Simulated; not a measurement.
## Electron–phonon scattering in TiC (Fm-3m)

Aim: how strongly do electrons couple to phonons in TiC (Fm-3m), and what resistivity does that give?

Program: an electronic-structure code. Level of theory: DFT PBE, scalar-relativistic, plane waves, PAW; PAW set soft_1. Results are calculated unless marked as measured.

### Step 1. The starting structure

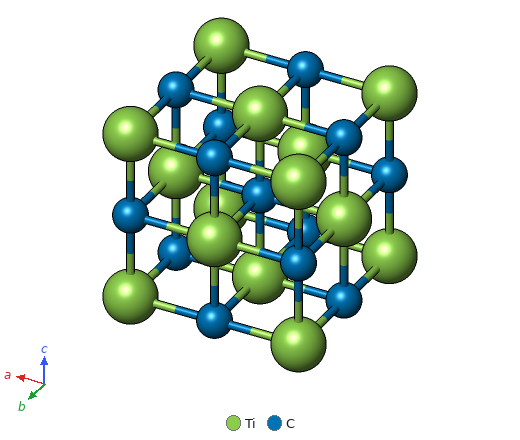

The starting structure, seen from a free direction (titanium green, carbon blue). This picture shows the conventional cell, with its axes. Some periodic images of atoms are drawn too.

### Step 2. Relaxing cell and atoms

Lattice constant and positions set the bands and the force constants, so the cell is relaxed first.

File input.yaml:

```yaml
crystal:
  lattice:
    - [0.0, 2.1593, 2.1593]
    - [2.1593, 0.0, 2.1593]
    - [2.1593, 2.1593, 0.0]
  atoms:
    - { symbol: Ti, position: [0.0, 0.0, 0.0] }
    - { symbol: C, position: [0.5, 0.5, 0.5] }
kpoints:
  mp_grid: { grid: [12, 12, 12] }
hamiltonian:
  xc: pbe
  pseudopotentials: { kind: paw, paw: { folder: soft_1 } }
scf:
  occupations: { method: gaussian, width: 0.1 }
output:
  forces: true
  stress: true
  eigenvalues: true
relax:
  adjacent_minimum: "off"
  f_tol: 0.005
  max_steps: 80
  cell: { stress_tol: 0.05 }
```

Run with:

```bash
dft run input.yaml --threads 16 --pin off --max-ram 92160MiB --backend cuda --events-out ev --progress --plain --runs-dir out --max-vram 78GiB
```

Numbers of over 12 decimals in the logs are rounded to 6 here.

Output:

```text
Engine: dft, aarch64-unknown-linux-gnu
Pseudopotentials: kind: paw
Pseudopotential: Ti, paw, valence charge 12, recommended cutoff 420 eV (normal), soft_1/Ti.paw
Pseudopotential: C, paw, valence charge 4, recommended cutoff 420 eV (normal), soft_1/C.paw
Functional definition: PBE
  parameter kappa = 0.804
  parameter beta = 0.066725
  exchange = pbe_x(kappa = kappa, mu = beta*pi^2/3)
  correlation = pbe_c(beta = beta)
[...]
Crystal: 2 atoms, lattice volume = 20.136 Å³
Basis set: ecut = 420 eV, 411 PW (Γ), exchange–correlation on 48×48×48 points (8 copies of the dense FFT grid, shifted against one another)
Bands: 12, of which v1, the nominal top of the filled ones, is band 8 counted from 1 (7 counted from 0)
Symmetry: 48 space group operations
Space group: Fm-3m (ITA 225), of the structure as read, at distance tolerance 2.7e-5 Å
k-points: 72 of 1728
Non-local potential: Ti, projectors of the file, l = 0: 3, l = 1: 2, l = 2: 3, l = 3: 1
Non-local potential: C, projectors of the file, l = 0: 2, l = 1: 2, l = 2: 1
PAW form: soft (Blöchl's): semilocal exchange-correlation on the pseudo side does not see the compensation charge
PAW one-centre angular grid: Ti, 590 points (default); XC on 64 Gauss nodes
PAW one-centre angular grid: C, 110 points (default); XC on 64 Gauss nodes
Initial density: superposition of atomic densities (chi_scale 0.1, normalization cell, long waves kept (reshape's long-wave potential 0.00 eV rms))
Initial wavefunctions: pseudopotential atomic-orbital guess
[...]
Functional: x = pbe(κ = 0.804, μ = 0.219515), c = pbe(β = 0.066725)
SCF iter   1: F=—  HF=-2753.338403 eV  |F-HF|=—  |Δ(HF+E_count)|=         —  Δρ=1.44e-1  dr2=5.45e0  ethr=3.10e-3  ⟨swp⟩=5.0  Hψ=4302  notcnv=0
preconditioner: auto → none  [insulator: Δε(μ)=0.171 eV  Ē_g=9.103 eV  σ=0.100 eV  W_gap=0.55  n_scr=8 (ndim 8)  ℏωp=23.4 eV  f_vac=0.000  D(μ)=0.29/eV (n_scr^D=0)  ε∞_Penn≈7.6]
SCF iter   2: F=—  HF=-2752.411777 eV  |F-HF|=—  |Δ(HF+E_count)|=   9.27e-1  Δρ=5.41e-2  dr2=7.70e-1  ethr=3.10e-3  ⟨swp⟩=2.6  Hψ=1990  notcnv=0
[...]
SCF iter   7: F=-2752.273741 eV  HF=-2752.273741 eV  |F-HF|=8.06e-10  |Δ(HF+E_count)|=   5.83e-8  Δρ=3.88e-6  dr2=2.17e-9  ethr=6.25e-10  ⟨swp⟩=4.8  Hψ=4298  notcnv=0
SCF 1 converged in 7 iterations: F = -2752.273741 eV  dr2 = 2.17e-9
  greatest PAW one-centre occupation: 0.999 electrons in one spin orbital (limit 2), on the Ti atom at site 0 (counted from 0), in its partial waves of l = 0
relax step   1: F+E_penalty+E_count = -2752.27374065 eV  Δ(F+E_penalty+E_count) = +0.000e0 eV  max|allowed force component| = 2.757e-24 eV/Å  Δτ_max = 0.0000 Å  P = +2.481 GPa  Ω = 20.136 Å³  (7 SCF iters, dr2 threshold 1.00e-7 eV, accepted)
[...]
Crystal: 2 atoms, lattice volume = 20.306 Å³
[...]
iter 1 solved again at ethr=6.26e-6 eV; its pass at ethr=3.10e-3 eV (dr2=1.00e-3 eV) is discarded
SCF iter   1: F=—  HF=-2752.275084 eV  |F-HF|=—  |Δ(HF+E_count)|=         —  Δρ=1.93e-3  dr2=1.01e-3  ethr=6.26e-6  ⟨swp⟩=1.0  Hψ=5261  notcnv=0
preconditioner: auto → none  [insulator: Δε(μ)=0.114 eV  Ē_g=7.872 eV  σ=0.100 eV  W_gap=0.58  n_scr=8 (ndim 8)  ℏωp=23.3 eV  f_vac=0.000  D(μ)=0.30/eV (n_scr^D=0)  ε∞_Penn≈9.8]
SCF iter   2: F=—  HF=-2752.274962 eV  |F-HF|=—  |Δ(HF+E_count)|=   1.22e-4  Δρ=7.20e-4  dr2=1.45e-4  ethr=6.26e-6  ⟨swp⟩=1.6  Hψ=912  notcnv=0
[...]
SCF iter   6: F=-2752.274967 eV  HF=-2752.274967 eV  |F-HF|=5.00e-12  |Δ(HF+E_count)|=  1.26e-10  Δρ=2.01e-7  dr2=6.75e-12  ethr=1.27e-12  ⟨swp⟩=1.0  Hψ=2467  notcnv=0
SCF 2 converged in 6 iterations: F = -2752.274967 eV  dr2 = 6.75e-12
relax step   2: F+E_penalty+E_count = -2752.27496684 eV  Δ(F+E_penalty+E_count) = -1.226e-3 eV  max|allowed force component| = 1.508e-26 eV/Å  Δτ_max = 0.0000 Å  P = +0.316 GPa  Ω = 20.306 Å³  energy of the carried Pulay correction = -2.513e-4 eV  (6 SCF iters, dr2 threshold 2.00e-7 eV, accepted)
[...]
Crystal: 2 atoms, lattice volume = 20.331 Å³
[...]
iter 1 solved again at ethr=1.37e-7 eV; its pass at ethr=3.10e-3 eV (dr2=2.19e-5 eV) is discarded
[...]
SCF iter   6: F=-2752.274955 eV  HF=-2752.274955 eV  |F-HF|=4.55e-13  |Δ(HF+E_count)|=  1.36e-12  Δρ=3.38e-8  dr2=1.98e-13  ethr=1.00e-12  ⟨swp⟩=1.0  Hψ=2016  notcnv=0
SCF 3 converged in 6 iterations: F = -2752.274955 eV  dr2 = 1.98e-13
relax step   3: F+E_penalty+E_count = -2752.27495505 eV  Δ(F+E_penalty+E_count) = +1.180e-5 eV  max|allowed force component| = 5.506e-26 eV/Å  Δτ_max = 0.0000 Å  P = +0.004 GPa  Ω = 20.331 Å³  energy of the carried Pulay correction = -2.881e-4 eV  (6 SCF iters, dr2 threshold 2.00e-7 eV, accepted)
[...]
iter 1 solved again at ethr=6.60e-10 eV; its pass at ethr=3.10e-3 eV (dr2=1.06e-7 eV) is discarded
SCF iter   1: F=—  HF=-2752.275270 eV  |F-HF|=—  |Δ(HF+E_count)|=         —  Δρ=3.22e-5  dr2=3.12e-8  ethr=6.60e-10  ⟨swp⟩=3.1  Hψ=6811  notcnv=0
[...]
SCF iter   2: F=—  HF=-2752.275271 eV  |F-HF|=—  |Δ(HF+E_count)|=   1.22e-6  Δρ=1.61e-5  dr2=6.58e-9  ethr=1.95e-10  ⟨swp⟩=2.3  Hψ=1279  notcnv=0
SCF iter   3: F=—  HF=-2752.275271 eV  |F-HF|=—  |Δ(HF+E_count)|=   2.58e-8  Δρ=1.11e-6  dr2=4.65e-11  ethr=4.11e-11  ⟨swp⟩=2.4  Hψ=1401  notcnv=0
iter 4 did not close the SCF: its close was put off for the readings that it lacked (scf_convergence_deferred on its scf_iter line)
[...]
iter 7 did not close the SCF: its close was put off for the readings that it lacked (scf_convergence_deferred on its scf_iter line)
SCF iter   7: F=-2752.275271 eV  HF=-2752.275271 eV  |F-HF|=0.00e0  |Δ(HF+E_count)|=    0.00e0  Δρ=6.36e-10  dr2=7.89e-17  ethr=1.00e-12  ⟨swp⟩=1.0  Hψ=864  notcnv=0
SCF iter   8: F=-2752.275271 eV  HF=-2752.275271 eV  |F-HF|=4.55e-13  |Δ(HF+E_count)|=  4.55e-13  Δρ=1.76e-10  dr2=6.47e-18  ethr=1.00e-12  ⟨swp⟩=1.5  Hψ=2055  notcnv=0
SCF 4 converged in 8 iterations: F = -2752.275271 eV  dr2 = 6.47e-18
relax step   4: F+E_penalty+E_count = -2752.27527149 eV  Δ(F+E_penalty+E_count) = -3.164e-4 eV  max|allowed force component| = 2.630e-30 eV/Å  Δτ_max = 0.0000 Å  P = +0.017 GPa  Ω = 20.331 Å³  stress off target by 1.73e-2 GPa  SCF on the basis re-selected at this cell (its energy is not comparable with the rows above)  (8 SCF iters)
basis re-selected at this cell: Δ(F+E_penalty+E_count) = -3.164e-4 eV, ΔP = +0.013 GPa vs the last step (what re-selecting the basis moved, of the pressure what is left beyond the Pulay correction that the steps carried, after the strain that the cell walked since its last selection, with what the two solves' SCF thresholds leave and, on support functions, any second-order correction that the steps lacked; it is no m [...]
SCF converged after 8 iterations
Free energy (F): -2752.275271 eV
Harris-Foulkes:  -2752.275271 eV  (|F-HF|=4.55e-13)
Internal energy: -2752.273765 eV  (E = F + TS)
E sigma→0 (E₀):  -2752.274518 eV
Entropy (-TS):   -0.001506 eV (-0.753 meV/atom)
Fermi energy:    14.660903 eV
--- Per-component energies (eV) ---
  E_band       = -112.220708
  E_kinetic    = 366.306222
  E_local      = -829.662299  (includes V_loc(G=0)·N_el)
  E_nonlocal   = 82.861642
  E_hartree    = 326.556122
  E_xc         = -164.622148
  E_vxc        = -205.449987  (∫ρ·V_xc dr)
  E_paw        = -1140.795823  (= ΣΔE_a)
  E_vpaw       = -179.388474  (= ΣTr[D̂ρ^β])
  E_aug_tail   = -0.000057  (compensation charges beyond the density's cutoff)
  E_ewald      = -1392.917424
  E_smearing   = -0.001506  (= −TS)
  E_closure    = -0.000000  (closes the sum)
  Σ components = -2752.275271   (vs F -2752.275271, Δ=0.00e0)
--- Forces (eV/Å), atoms counted from 1 ---
  atom   1  Ti    -0.00000000    -0.00000000     0.00000000
  atom   2  C     -0.00000000    -0.00000000    -0.00000000
  max |Σ_I F_I| component: 1.68e-29 eV/Å
--- Stress (GPa, compression-positive) ---
        0.017320       0.000000      -0.000000
        0.000000       0.017320      -0.000000
       -0.000000      -0.000000       0.017320
  P = ⅓ Tr σ = 0.0173 GPa (0.173 kbar)
--- Band table (eV; the first three rows and the last of 72) ---
  k-point 0: bands = [... 4 lower, 2.2223, 15.3112, 15.3112, 15.3112, 16.2947, 16.2947, 16.2947, 16.3359]
  k-point 1: bands = [... 4 lower, 2.3788, 14.5999, 14.8675, 14.8675, 15.6287, 15.6287, 16.6503, 17.6729]
  k-point 2: bands = [... 4 lower, 2.8310, 13.3105, 13.8142, 13.8142, 15.9044, 15.9044, 17.0596, 19.0943]
  k-point 71: bands = [... 4 lower, 5.0921, 11.4711, 11.4711, 11.9097, 17.4083, 17.4083, 18.1412, 19.7264]
--- Relaxed structure (3 steps of the walk, 3 accepted, 1 SCFs on fresh bases) ---
  F+E_penalty+E_count = -2752.27527149 eV   max|allowed force component| = 2.630e-30 eV/Å   (the final SCF, on the basis selected at the relaxed cell)
  cell:  # Å, volume = 20.3311 Å³
    - [0, 2.166258, 2.166258]
    - [2.166258, 0, 2.166258]
    - [2.166258, 2.166258, 0]
  atoms:
    - { symbol: Ti, position: [0, 0, 0] }
    - { symbol: C, position: [0.5, 0.5, 0.5] }
```

The job ended after 2.4 s (1 × NVIDIA GB200 with 16 threads of Arm Neoverse V2, shared host; peak memory 1 GiB; 6.5 s of CPU time).

The steps of the relaxation:

| step | energy less that of the first step (eV) | largest force component (eV/Å) | pressure (GPa) | volume (Å³) |
| --- | --- | --- | --- | --- |
| 1 | 0.0000 | 0.0000 | 2.48 | 20.14 |
| 2 | -0.0012 | 0.0000 | 0.32 | 20.31 |
| 3 | -0.0012 | 0.0000 | 0.00 | 20.33 |
| 4* | -0.0015 | 0.0000 | 0.02 | 20.33 |

Relaxation steps marked * repeat the geometry before them on a plane-wave basis chosen anew for their cell, so energy and pressure can jump there.

The run keeps the 48 symmetry operations that it works with, so distortions that break them were not tested.

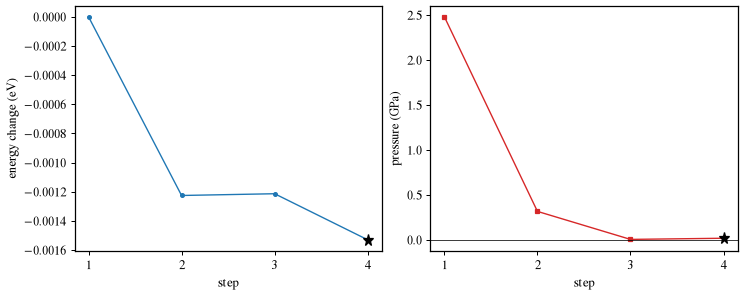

Energy and pressure along the relaxation. Stars mark steps on a basis chosen anew.

| conventional cell, symmetrised | before | after | change |
| --- | --- | --- | --- |
| a (Å) | 4.319 | 4.333 | +0.3 % |
| b (Å) | 4.319 | 4.333 | +0.3 % |
| c (Å) | 4.319 | 4.333 | +0.3 % |
| volume (Å³/atom) | 10.07 | 10.17 | +1.0 % |

Final coordinates:

```
Ti C
1.0
     0.00000    2.16626    2.16626
     2.16626    0.00000    2.16626
     2.16626    2.16626    0.00000
Ti C
1 1
Direct
  0.00000 0.00000 0.00000
  0.50000 0.50000 0.50000
```

This step gave:

| Property | Result |
| --- | --- |
| pressure | 0.01732 GPa |
| volume per atom | 10.17 Å³/atom |
| metallic on mesh | yes |
| gap on the k-mesh | 0 eV |

The largest force is now zero by symmetry and the largest stress component 0.017 GPa, small enough for phonons.

(Continued in part 2 of 3.)

[Logs are printed without paths, hosts, clocks, repeated set-up lines and the standing remarks that a program may print on its own settings, such as how far it seeks lower states.]

[Hosts, paths, dates, database ids (printed as entryN), source tags and the programs' standing remarks are cut or masked in the printed files.]
